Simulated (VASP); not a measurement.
# Band structure of CsPbBr₃

CsPbBr₃ in the tetragonal space group I4/mcm, with a = 8.198 Å and c = 12.086 Å. The plot shows bands taken from a PBEsol calculation by VASP (3 × 3 × 3 k-points). Dots are the computed points. Zero is the top of the valence band.

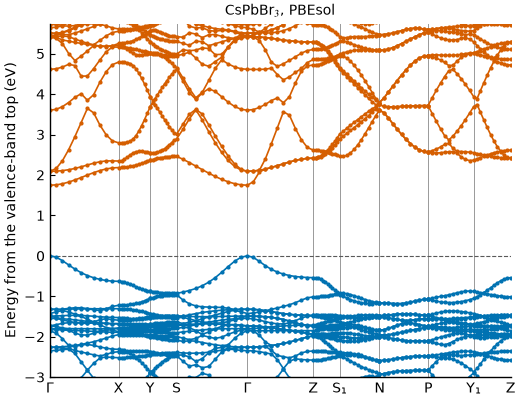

Both band edges lie at Γ on this path. The smallest gap on the path, 1.75 eV, is a vertical one to within 0.01 eV. Gaps from PBEsol tend to fall short of measured ones, often by a third or more. The run leaves out spin–orbit coupling, which for Pb splits and shifts bands noticeably. The structure is taken as given: this run doesn't tell whether it is the form that the compound takes at room conditions.

The run (VASP, SCF and bands, PBEsol, CsPbBr3, 10 atoms, k-mesh 3×3×3, cutoff 400 eV) took 3.2 min on 8 MPI ranks of Intel Xeon Platinum 8488C (Sapphire Rapids), shared host.
